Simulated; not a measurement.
**SiNH5 (singlet): correlated methods under varied settings at distance N1–H4 along a hydrogen transfer = 0.942 Å**

Aim: run SiNH5 (singlet) at one geometry under a spread of methods and options, and see what each costs and gives.

Program: an electronic-structure code, Gaussian basis. Level of theory: the settings change from run to run. These are calculated values, not measurements.

10 further runs of the same task are left out: 2 for a mislabelled method, 8 that didn't finish.

## Step 1: The geometry

The geometry derives from fragments relaxed apart (PBE0/def2-TZVP) and kept rigid, so it is no stationary point. A hydrogen atom is moved between rigid fragments.

7 atoms, charge 0, spin multiplicity 1.

Atoms are counted from 1 here; the program's logs count them from 0.

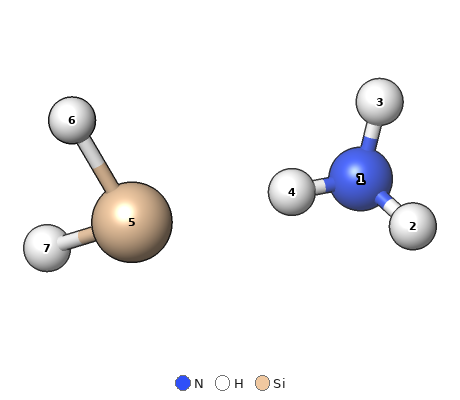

The geometry (nitrogen blue, hydrogen white, silicon light orange); atoms are numbered from 1 in the order of the file.

Coordinates:

```mol
H5NSi
  3D, bonds by distance, orders not assigned

  7  5  0  0  0  0  0  0  0  0999 V2000
   -2.0352    0.0253   -0.0188 N   0  0
   -2.3325    0.9931   -0.0188 H   0  0
   -2.3325   -0.3770    0.8614 H   0  0
   -1.0932    0.0253   -0.0188 H   0  0
    1.0988    0.0253   -0.0188 Si  0  0
    1.7110   -0.8490    1.0712 H   0  0
    1.7110   -0.8490   -1.1088 H   0  0
  1  2  8  0
  1  3  8  0
  1  4  8  0
  5  6  8  0
  5  7  8  0
M  END
```

## Step 2: CCSDT(Q) on UHF/STO-3G

File in.yaml:

```yaml
crystal:
  periodic: [false, false, false]
  atoms:
    - {symbol: N, position_ang: [-2.035182, 0.025300, -0.018825]}
    - {symbol: H, position_ang: [-2.332462, 0.993134, -0.018825]}
    - {symbol: H, position_ang: [-2.332461, -0.376999, 0.861435]}
    - {symbol: H, position_ang: [-1.093182, 0.025300, -0.018825]}
    - {symbol: Si, position_ang: [1.098818, 0.025300, -0.018825]}
    - {symbol: H, position_ang: [1.710998, -0.848984, 1.071187]}
    - {symbol: H, position_ang: [1.710998, -0.848984, -1.108837]}
basis:
  gaussian: {orbitals: STO-3G}
magnetization: {spin_polarized: true, initial_magnetization: 0}
correlation: {method: ccsdt_q, electrons: outside_noble_gas}
scf: {omitted_lower_state_checks: [cluster_reference]}
```

Command:

```sh
> dft run in.yaml --threads 1 --pin off --events-out ev --progress --plain --max-ram 2393MiB
```

The log of the run, cut to the lines that bear on the results:

```text
Functional definition: HF
  name "HF"
  cite "Fock, Z. Phys. 61, 126 (1930) doi:10.1007/BF01340294"
  parent pbe
[...]
307 factors; integrals over basis functions are off by at most 2.8e-8 eV
[...]
mean field -9309.09820477 eV, -342.1030490918 hartree, gradient 2.8e-6 eV, S^2 0.090688; 3 other end points of the search recorded, 0 dependent functions left out
6 core orbitals not correlated: weight in the atoms' cores, before any rotation towards them, 1.000 or more for the frozen orbitals, at most 0.000 for the correlated occupied ones
reference -9309.09820477 eV, -342.1030490918 hartree; 7, 7 occupied and 6, 6 virtual orbitals, 307 factors
second order -2.13771528 eV of doubles, -0.00000000 eV of singles
cycle   1  -2.75256264 eV  change   -6.1e-1 eV  update   6.7e-2
[...]
cycle  17  -3.17271888 eV  change    8.4e-7 eV  update   1.3e-6
perturbative correction -0.00184236 eV, -0.0000677054 hartree
Total energy: -9312.27276600 eV, -342.2197120655 hartree
Checks for a lower state left out: cluster_reference
```

Wall time 2.9 s (1 thread of Intel Xeon Platinum 8488C, shared host).

From the report: ⟨S²⟩ of the determinant 0.091 (pure singlet: 0.00); correlation -3.1746 eV; T1 0.036; largest double amplitude 0.12.

## Step 3: CCSD(T) on UHF/6-31G*

in.yaml, as its differences from that of step 2:

```diff
@@ -11,5 +11,5 @@
 basis:
-  gaussian: {orbitals: STO-3G}
+  gaussian: {orbitals: "6-31G*"}
 magnetization: {spin_polarized: true, initial_magnetization: 0}
-correlation: {method: ccsdt_q, electrons: outside_noble_gas}
-scf: {omitted_lower_state_checks: [cluster_reference]}
+correlation: {method: ccsd_t, electrons: outside_noble_gas}
+output: {forces: true}
```

Launched as before.

The log of the run, cut to the lines that bear on the results:

```text
Functional definition: HF
  name "HF"
  cite "Fock, Z. Phys. 61, 126 (1930) doi:10.1007/BF01340294"
  parent pbe
[...]
461 factors; integrals over basis functions are off by at most 6.7e-4 eV
[...]
mean field -9419.71804584 eV, -346.1682532703 hartree, gradient 2.0e-6 eV, S^2 0.320874; 5 other end points of the search recorded, 0 dependent functions left out
determinant -9419.71804584 eV, -346.1682532703 hartree, with singles and doubles -9427.24746062 eV, -346.4449541600 hartree
determinant -9418.10176003 eV, -346.1088558623 hartree, with singles and doubles -9425.64231991 eV, -346.3859663268 hartree
determinant -9419.65718986 eV, -346.1660168543 hartree, with singles and doubles -9427.28687305 eV, -346.4464025399 hartree
determinant -9419.71804584 eV, -346.1682532703 hartree, with singles and doubles -9427.27832564 eV, -346.4460884286 hartree
[...]
second order -6.57171884 eV of doubles, -0.00000000 eV of singles
cycle   1  -7.62946228 eV  change   -1.3e-6 eV  update   1.2e-6
perturbative correction -0.13177987 eV, -0.0048428209 hartree
[...]
Total energy: -9427.41843201 eV, -346.4512372425 hartree
Atom 0 at    -2.035182     0.025300    -0.018825 Å, force    -4.524388    -0.490350    -0.271220 eV/Å
Atom 1 at    -2.332462     0.993134    -0.018825 Å, force    -0.029997     0.321819     0.016057 eV/Å
Atom 2 at    -2.332461    -0.376999     0.861435 Å, force    -0.208948    -0.111128     0.306404 eV/Å
Atom 3 at    -1.093182     0.025300    -0.018825 Å, force     3.902284     0.276355    -0.017846 eV/Å
Atom 4 at     1.098818     0.025300    -0.018825 Å, force     0.969347     0.098594    -0.068989 eV/Å
Atom 5 at     1.710998    -0.848984     1.071187 Å, force    -0.059477    -0.066463     0.131436 eV/Å
Atom 6 at     1.710998    -0.848984    -1.108837 Å, force    -0.048820    -0.028828    -0.095843 eV/Å
Dipole moment:     0.154496     0.141605     0.291168 e Å
```

It took 16 s on 1 thread of Intel Xeon Platinum 8488C, shared host.

From the report: ⟨S²⟩ of the determinant 0.000 (pure singlet: 0.00); correlation -7.7612 eV; T1 0.011; largest double amplitude 0.09.

## Step 4: CCSD/cc-pVDZ

in.yaml, as its differences from that of step 3:

```diff
@@ -11,5 +11,6 @@
 basis:
-  gaussian: {orbitals: "6-31G*"}
+  gaussian: {orbitals: cc-pVDZ}
 magnetization: {spin_polarized: true, initial_magnetization: 0}
-correlation: {method: ccsd_t, electrons: outside_noble_gas}
-output: {forces: true}
+hamiltonian: {xc: {name: PBE0}}
+correlation: {method: ccsd, electrons: outside_noble_gas}
+accuracy: high
```

Launched as before.

The log of the run, cut to the lines that bear on the results:

```text
Functional definition: PBE0
  name "PBE0"
  cite "Adamo & Barone, J. Chem. Phys. 110, 6158 (1999) doi:10.1063/1.478522"
  cite "Perdew, Burke & Ernzerhof, Phys. Rev. Lett. 77, 3865 (1996) doi:10.1103/PhysRevLett.77.3865"
  parent pbe
[...]
1265 factors; integrals over basis functions are off by at most 3.6e-9 eV
[...]
mean field -9441.06268921 eV, -346.9526544462 hartree, gradient 2.9e-8 eV, S^2 0.000000; 2 other end points of the search recorded, 0 dependent functions left out
6 core orbitals not correlated: weight in the atoms' cores, before any rotation towards them, 1.000 or more for the frozen orbitals, at most 0.000 for the correlated occupied ones
reference -9420.21569993 eV, -346.1865417209 hartree; 7, 7 occupied and 44, 44 virtual orbitals, 1265 factors
second order -7.78250473 eV of doubles, -0.16773985 eV of singles
cycle   1  -8.61015066 eV  change   -6.6e-1 eV  update   6.9e-2
[...]
cycle  28  -8.95010669 eV  change   6.7e-10 eV  update  4.6e-10
Total energy: -9429.16580662 eV, -346.5154520753 hartree
```

Run time: 33 s. Hardware: 1 thread of Intel Xeon Platinum 8488C, shared host; peak memory 0.35 GiB.

From the report: ⟨S²⟩ of the determinant 0.000 (pure singlet: 0.00); correlation -8.9501 eV; T1 0.012; largest double amplitude 0.09. The orbitals are Kohn-Sham ones, so correlation energy and T1 don't compare with those on Hartree-Fock orbitals.

## Step 5: CCSD on UHF/cc-pVDZ

in.yaml, as its differences from that of step 4:

```diff
@@ -13,4 +13,3 @@
 magnetization: {spin_polarized: true, initial_magnetization: 0}
-hamiltonian: {xc: {name: PBE0}}
 correlation: {method: ccsd, electrons: outside_noble_gas}
-accuracy: high
+output: {forces: true}
```

The command is unchanged.

The log of the run, cut to the lines that bear on the results:

```text
Functional definition: HF
  name "HF"
  cite "Fock, Z. Phys. 61, 126 (1930) doi:10.1007/BF01340294"
  parent pbe
[...]
534 factors; integrals over basis functions are off by at most 1.3e-3 eV
[...]
mean field -9420.54393755 eV, -346.1986042310 hartree, gradient 2.2e-6 eV, S^2 0.338714; 5 other end points of the search recorded, 0 dependent functions left out
determinant -9420.54393755 eV, -346.1986042310 hartree, with singles and doubles -9429.18327500 eV, -346.5160940265 hartree
determinant -9418.97933007 eV, -346.1411059666 hartree, with singles and doubles -9427.51441064 eV, -346.4547643923 hartree
determinant -9420.47556420 eV, -346.1960915568 hartree, with singles and doubles -9429.22398662 eV, -346.5175901508 hartree
determinant -9420.54393755 eV, -346.1986042310 hartree, with singles and doubles -9429.21375450 eV, -346.5172141273 hartree
[...]
reference -9420.47556420 eV, -346.1960915568 hartree; 7, 7 occupied and 44, 44 virtual orbitals, 534 factors
second order -7.57974274 eV of doubles, -0.00000000 eV of singles
cycle   1  -8.74810790 eV  change   -2.7e-6 eV  update   1.6e-6
[...]
Total energy: -9429.22367211 eV, -346.5175785926 hartree
Atom 0 at    -2.035182     0.025300    -0.018825 Å, force    -4.728170    -0.630471    -0.543823 eV/Å
Atom 1 at    -2.332462     0.993134    -0.018825 Å, force    -0.005521     0.407170     0.107132 eV/Å
Atom 2 at    -2.332461    -0.376999     0.861435 Å, force    -0.162665    -0.069702     0.416563 eV/Å
Atom 3 at    -1.093182     0.025300    -0.018825 Å, force     4.075337     0.258124     0.040297 eV/Å
Atom 4 at     1.098818     0.025300    -0.018825 Å, force     0.940938     0.177327    -0.055264 eV/Å
Atom 5 at     1.710998    -0.848984     1.071187 Å, force    -0.067418    -0.086464     0.141786 eV/Å
Atom 6 at     1.710998    -0.848984    -1.108837 Å, force    -0.052501    -0.055984    -0.106689 eV/Å
Dipole moment:     0.082045     0.152946     0.251500 e Å
```

It took 28 s on 1 thread of Intel Xeon Platinum 8488C, shared host.

From the report: ⟨S²⟩ of the determinant 0.000 (pure singlet: 0.00); correlation -8.7481 eV; T1 0.011; largest double amplitude 0.09.

## Step 6: All runs side by side

```csv
level,correlated,functions,energy (eV),time
CCSDT(Q) on UHF/STO-3G,outside noble gas,19,-9312.2728,2.9 s
CCSD(T) on UHF/6-31G*,outside noble gas,44,-9427.4184,16 s
CCSD/cc-pVDZ (on PBE0 orbitals),outside noble gas,57,-9429.1658,33 s
CCSD on UHF/cc-pVDZ,outside noble gas,57,-9429.2237,28 s
```

## Step 7: Outcome

| quantity | value |
| --- | --- |
| runs | 4 |
| quickest | CCSDT(Q) on UHF/STO-3G, 2.9 s |
| slowest | CCSD/cc-pVDZ (on PBE0 orbitals), 33 s |

**Reading.** Total energies in different bases, with other cores or another treatment of relativity can't be set against each other. CCSD/cc-pVDZ (on PBE0 orbitals) took 11 times as long as CCSDT(Q) on UHF/STO-3G; the jobs differ in more than the method.
